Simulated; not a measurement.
## Single-point calculation of Ba8LaTi7O24 (part 1 of 2)

The run: single-point calculation of Ba8LaTi7O24 (defect cell, 40 atoms in the cell). Method and program: DFT PBE, scalar-relativistic, plane waves, PAW, spin-polarised.

The structure derives from an entry of the Crystallography Open Database.

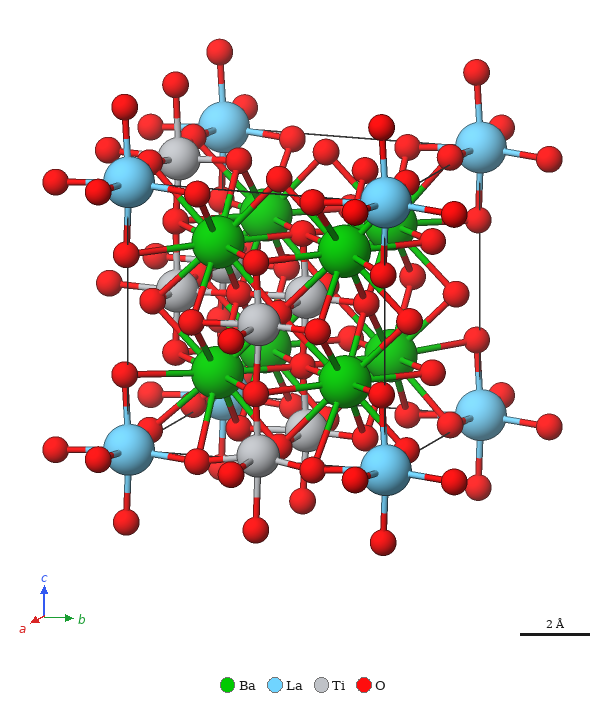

Figure 1. The structure (ball-and-stick view of the cell of the calculation, seen slightly off an axis; bonded neighbours outside the cell are drawn too). An atom can appear more than once, as a periodic image.

### Input
```yaml
crystal:
  lattice:
    - [8.012, 0.0, 0.0]
    - [0.0, 8.012, 0.0]
    - [0.0, 0.0, 8.012]
  atoms:
    - { symbol: Ba, position: [0.2561207744, 0.258492673, 0.252117026] }
    - { symbol: Ba, position: [0.2550551761, 0.2622696991, 0.7449190474] }
    - { symbol: Ba, position: [0.2534833263, 0.748247448, 0.255214445] }
    - { symbol: Ba, position: [0.252900763, 0.7474760448, 0.747171637] }
    - { symbol: Ba, position: [0.7442427144, 0.2547901981, 0.2557603428] }
    - { symbol: Ba, position: [0.7479455311, 0.2583589104, 0.7438976015] }
    - { symbol: Ba, position: [0.7418122139, 0.7497365481, 0.2581379205] }
    - { symbol: Ba, position: [0.7449316791, 0.7484211242, 0.7465091462] }
    - { symbol: La, position: [-0.0003205053, 0.0045463209, 0.0005058762], spin: 0.03 }
    - { symbol: Ti, position: [0.0136636365, 0.0145610882, 0.5002641643] }
    - { symbol: Ti, position: [-0.0130545577, 0.5029165898, 0.0129206902] }
    - { symbol: Ti, position: [-0.0061482135, 0.5090552568, 0.5061264339], spin: -0.01 }
    - { symbol: Ti, position: [0.4997540319, 0.0145471561, -0.0135570675] }
    - { symbol: Ti, position: [0.5063403534, 0.0108498791, 0.4936501567], spin: -0.01 }
    - { symbol: Ti, position: [0.4938180756, 0.5090665277, 0.0065793366], spin: -0.01 }
    - { symbol: Ti, position: [0.4950364737, 0.5082190176, 0.5054610027] }
    - { symbol: O, position: [0.2756085042, -0.0132434434, 0.0191369289], spin: 0.06 }
    - { symbol: O, position: [0.2489692119, 0.0001326082, 0.5034637007], spin: 0.02 }
    - { symbol: O, position: [0.2621470467, 0.4989227443, -0.0008436067], spin: 0.07 }
    - { symbol: O, position: [0.2556424201, 0.4964271013, 0.4969591466] }
    - { symbol: O, position: [0.7239045499, -0.0171242681, 0.0152721902], spin: 0.06 }
    - { symbol: O, position: [0.7389217903, 0.0002197774, 0.5020446522], spin: 0.07 }
    - { symbol: O, position: [0.7523621667, 0.4978746992, -0.0014580247], spin: 0.02 }
    - { symbol: O, position: [0.7513607668, 0.4957267287, 0.4969271845] }
    - { symbol: O, position: [0.0192043415, 0.2777963685, -0.0188925249], spin: 0.06 }
    - { symbol: O, position: [0.0020851133, 0.2488727207, 0.4957259091], spin: 0.02 }
    - { symbol: O, position: [0.0167203884, 0.7256984956, -0.0169439123], spin: 0.05 }
    - { symbol: O, position: [0.0019440733, 0.7394256418, 0.498470955], spin: 0.07 }
    - { symbol: O, position: [0.5039492152, 0.248867391, -0.0023935013], spin: 0.02 }
    - { symbol: O, position: [0.5001164253, 0.2481556214, 0.499822742] }
    - { symbol: O, position: [0.5018276923, 0.7395081706, -0.0022051808], spin: 0.07 }
    - { symbol: O, position: [0.4995333165, 0.743311145, 0.5002839211] }
    - { symbol: O, position: [-0.0154532414, -0.017824259, 0.276255794], spin: 0.06 }
    - { symbol: O, position: [-0.019002278, -0.0130846807, 0.7243882049], spin: 0.06 }
    - { symbol: O, position: [0.0011709802, 0.498130212, 0.2475438672], spin: 0.02 }
    - { symbol: O, position: [0.0007904582, 0.4987061477, 0.7378043005], spin: 0.07 }
    - { symbol: O, position: [0.4980470822, 0.0002874799, 0.2609052899], spin: 0.08 }
    - { symbol: O, position: [0.4963269564, 0.0001189334, 0.7510773413], spin: 0.02 }
    - { symbol: O, position: [0.5030177279, 0.4956405414, 0.2482758839] }
    - { symbol: O, position: [0.5028110623, 0.4964682518, 0.7439846765] }
magnetization:
  spin_polarized: true
basis:
  ecutwfc: 420
  fft_grid_basis: typed
kpoints:
  mp_grid: { grid: [2, 2, 2] }
hamiltonian:
  xc: pbe
  pseudopotentials: { kind: paw }
scf:
  occupations: { method: gaussian, width: 0.05 }
  n_extra_bands: 15
output:
  forces: true
  stress: false
  eigenvalues: true
  bader: false
  write_density: false
  volumetric_format: npy
  populations: true
  band_densities:
    - { e_range: [-0.25, 0.25] }
    - { e_range: [-1.2, 0.0] }
    - { e_range: [0.0, 1.2] }
  dos:
    e_range: [-30, 8]
    de: 0.02
    method: { smearing: { sigma: 0.03, scheme: gaussian } }
    projected: { site_lists: { Ba: [Ba], La: [La], O: [O], Ti: [Ti] } }
checkpoint:
  read: start.run
  write: ck
  compress: false
  write_wavefunctions: false
  write_every: 100000
```

Launch command:
```bash
dft run input.yaml --threads 4 --pin off --max-ram 10240MiB --backend cpu --events-out ev --progress --plain --runs-dir out
```

### The program's output
```
Warning: the band count 175 (scf.n_extra_bands) hosts the net moment |M| = 0.9000 μB (N_el = 319) but caps the reachable moment at 2·n_bands − N_el = 31.0000 μB, below the 200 bands that the automatic rule leaves for it — a moment growing past the seed, or the majority channel's smearing tail, pins there with fewer empty majority states than that count leaves; raise or omit scf.n_extra_bands unless the cap is intended
Warning: checkpoint.read: spin seed differs: saved 23e8e5034bf4…, current fcc83b7b19a3…; the loaded state replaces the seed-built initial guess (but the starting_ns of a DFT+U solve that opens without the state's occupation matrices), so the run may converge into the producing seed's basin, or, where the symmetry group that follows from this deck's starting moments and starting_ns does not hold the saved magnetisation, lose that magnetisation at its first build. Where atoms have moved since the state was saved, this difference can also decide whether moments are moved with them. A self-consistent run of this deck without the state starts from its starting moments and, under a DFT+U term, its starting_ns
La: projections on atomic orbitals take those of the free atom [Kr 4d10] 4f0 5s2 5p6 5d1 6s2, of charge +0.00 (hamiltonian.pseudopotentials.projection_atoms); the dataset's partial waves leave at most 1.9e-5 of an orbital's norm unspanned inside its sphere
scf.n_extra_bands = 15 over 160 filled bands (N_el = 319.0): the run solves 175 bands
Engine: dft, x86_64-unknown-linux-gnu
Pseudopotentials: kind: paw
Pseudopotential: Ba, paw, valence charge 10, recommended cutoff 420 eV (normal), Ba.paw
Pseudopotential: La, paw, valence charge 11, recommended cutoff 420 eV (normal), La.paw
Pseudopotential: Ti, paw, valence charge 12, recommended cutoff 420 eV (normal), Ti.paw
Pseudopotential: O, paw, valence charge 6, recommended cutoff 420 eV (normal), O.paw
Functional definition: PBE
  parameter kappa = 0.804
  parameter beta = 0.06672455060314922
  exchange = pbe_x(kappa = kappa, mu = beta*pi^2/3)
  correlation = pbe_c(beta = beta)
Crystal: 40 atoms, lattice volume = 514.307 Å³
Basis set: ecut = 420 eV, 10059 PW (Γ), exchange–correlation on 108×108×108 points (8 copies of the dense FFT grid, shifted against one another)
Bands: 175, of which v1, the nominal top of the filled ones, is band 160 counted from 1 (159 counted from 0)
Symmetry: 1 space group operations
Space group: P1 (ITA 1), of the structure as read, at distance tolerance 8.0e-5 Å
Magnetic group: BNS 1.1 (UNI 1), of the structure as read, at distance tolerance 8.0e-5 Å
k-points: 8
Non-local potential: Ba, projectors of the file, l = 0: 3, l = 1: 2, l = 2: 2, l = 3: 2
Non-local potential: La, projectors of the file, l = 0: 3, l = 1: 2, l = 2: 2, l = 3: 3
Non-local potential: Ti, projectors of the file, l = 0: 3, l = 1: 2, l = 2: 3, l = 3: 1
Non-local potential: O, projectors of the file, l = 0: 2, l = 1: 2, l = 2: 1
PAW form: soft (Blöchl's): semilocal exchange-correlation on the pseudo side does not see the compensation charge
PAW one-centre angular grid: Ba, 194 points (default); XC on 64 Gauss nodes
PAW one-centre angular grid: La, 590 points (default); XC on 64 Gauss nodes
PAW one-centre angular grid: Ti, 590 points (default); XC on 64 Gauss nodes
PAW one-centre angular grid: O, 110 points (default); XC on 64 Gauss nodes
Initial density: read from a saved state, or passed on in memory by an earlier SCF of this step, an earlier step, the calling program or the single point that the run made first
Stability of the state it starts from, as read at its close in the collinear treatment: not read negative (Ritz values of 1 − χ₀K, real part plus size of imaginary part, from 0.99 to 1.3, by its mixing steps under no symmetry); its run was given moments
Starting moments: Σ|m| = 0.96 μB on 22 of 40 sites; this step starts from the density that it was given
Initial wavefunctions: pseudopotential atomic-orbital guess
Functional: x = pbe(κ = 0.804, μ = 0.2195149727645171), c = pbe(β = 0.06672455060314922)
iter 1 solved again at ethr=6.44e-8 eV; its pass at ethr=3.10e-3 eV (dr2=2.05e-4 eV) is discarded
SCF iter   1: F=—  HF=-85022.324227 eV  |F-HF|=—  |Δ(HF+E_count)|=         —  Δρ=1.42e-6 (↑1.27e-6 ↓1.42e-6)  dr2=5.20e-8  dr2_m=2.75e-10  M=0.990 μB ∫|m|=1.174 μB  β_m=0.30  ethr=6.44e-8  ⟨swp⟩=4.0  Hψ=22723  notcnv=0
preconditioner: auto → Resta (q_TF=auto, 2.520 Å⁻¹)  ε∞=6.6  [insulator: Δε(μ)=0.083 eV  Ē_g=11.196 eV  σ=0.050 eV  W_gap=0.65  n_scr=146 (ndim 8)  ℏωp=26.5 eV  f_vac=0.000  D(μ)=7.09/eV (n_scr^D=32)  ε∞_Penn≈6.6]
spin=Collinear: Resta preconditioning applied to the charge; magnetization (m = ρ↑ − ρ↓) channel mixes plain (no charge-response kernel on spin).
SCF iter   2: F=—  HF=-85022.324990 eV  |F-HF|=—  |Δ(HF+E_count)|=   7.63e-4  Δρ=4.67e-7 (↑4.17e-7 ↓4.67e-7)  dr2=9.15e-9  dr2_m=6.41e-11  M=0.990 μB ∫|m|=1.174 μB  β_m=0.34  ethr=1.63e-11  ⟨swp⟩=8.8  Hψ=12002  notcnv=0
SCF iter   3: F=-85022.324990 eV  HF=-85022.324990 eV  |F-HF|=2.81e-9  |Δ(HF+E_count)|=  8.44e-10  Δρ=2.99e-7 (↑2.77e-7 ↓2.99e-7)  dr2=4.72e-9  dr2_m=3.14e-11  M=0.990 μB ∫|m|=1.174 μB  ethr=2.87e-12  ⟨swp⟩=1.0  Hψ=5911  notcnv=0
SCF 1 converged in 3 iterations: F = -85022.324990 eV  dr2 = 4.72e-9
  greatest PAW one-centre occupation: 0.999 electrons in one spin orbital (limit 2), on the Ti atom at site 15 (counted from 0), in its partial waves of l = 0
NSCF: frozen V_eff on 8 k-points
SCF converged after 3 iterations
Magnetization: 0.9903 μB (159.9952 up, 159.0048 down)
Absolute magnetization: 1.1795 μB (∫|ρ↑−ρ↓|, with the PAW one-centre terms)
Spin contamination: 0.0019 ħ² per cell (⟨S²⟩ above its minimum at these occupations)
Per-site moments (μB) at R_I (Å): [(-1.9776608501730757e-6, 1.1283424805444466), (-2.085724002807289e-5, 1.1043265140316636), (-2.996880129913798e-5, 1.1115088423581796), (-0.00021310070541875024, 1.1055386514887808), (-0.00034535027421737013, 1.1268590355462023), (2.635825914275029e-6, 1.1294372214082362), (-2.2010755673516106e-5, 1.1123319485933234), (-2.470554992131663e-5, 1.1114463501209983), (0.02866905345489932, 0.9076472589015677), (-0.0016439081665002191, 0.7541004878253904), (-0.0011700109985592312, 0.749358473198705), (-0.008815593994387869, 0.7622522074517943), (-0.0015510786008206287, 0.7542071133456021), (-0.009703052981209494, 0.7699724340998716), (-0.008804051091322901, 0.7626108388116419), (-0.000380391621370895, 0.7772981887343299), (0.059750936007737156, 0.7542416709195604), (0.02122913130114655, 0.7792055311815562), (0.06869787362981263, 0.7667873038337296), (0.00024987220458174575, 0.7926427970819518), (0.05923643853787585, 0.7542071133456021), (0.07468321000132458, 0.7699724340998716), (0.018751784496413834, 0.7769197371237395), (0.0001989718889429995, 0.8032060073617197), (0.06175377726269578, 0.7589293007440414), (0.019375500000359928, 0.775478182895793), (0.05470874051954998, 0.749358473198705), (0.0654554811264392, 0.7622522074517943), (0.019248122470808336, 0.7754190103096087), (0.0002601110696844019, 0.7848184915183758), (0.06558258537772842, 0.7626108388116419), (0.0003609414453867987, 0.7772981887343299), (0.058508915578018676, 0.7541976514307112), (0.05840511043879338, 0.7541004878253904), (0.01866194990034827, 0.7770028861101187), (0.06882573398717844, 0.7667903026041922), (0.07544599122585174, 0.7704895057380683), (0.02113317850678669, 0.7794140037095214), (0.00018842313980794236, 0.8006040086847368), (0.00023233223081247625, 0.7896829831459381)]
Free energy (F): -85022.324990 eV
Harris-Foulkes:  -85022.324990 eV  (|F-HF|=2.81e-9)
Internal energy: -85022.316134 eV  (E = F + TS)
E sigma→0 (E₀):  -85022.320562 eV
Entropy (-TS):   -0.008856 eV (-0.221 meV/atom)
Fermi energy:    10.700187 eV
--- Per-component energies (eV) ---
  E_band       = -824.057316
  E_kinetic    = 7735.508838
  E_local      = -16425.584265  (includes V_loc(G=0)·N_el)
  E_nonlocal   = 1729.782720
  E_hartree    = 6464.229561
  E_xc         = -3986.381857
  E_vxc        = -4411.882325  (∫ρ·V_xc dr)
  E_paw        = -58337.065848  (= ΣΔE_a)
  E_vpaw       = -2380.400559  (= ΣTr[D̂ρ^β])
  E_aug_tail   = 0.058732  (compensation charges beyond the density's cutoff)
  E_ewald      = -22202.864014
  E_smearing   = -0.008856  (= −TS)
  E_closure    = 0.000000  (closes the sum)
  Σ components = -85022.324990   (vs F -85022.324990, Δ=0.00e0)
```

Cost: the run behind this (40 atoms in its input, 3 SCF iterations) took 47 s of wall time on 4 threads of Intel Xeon 6975P-C (Granite Rapids), with a peak memory of 2.9 GiB. The machine was shared with other jobs. The program was a development build.
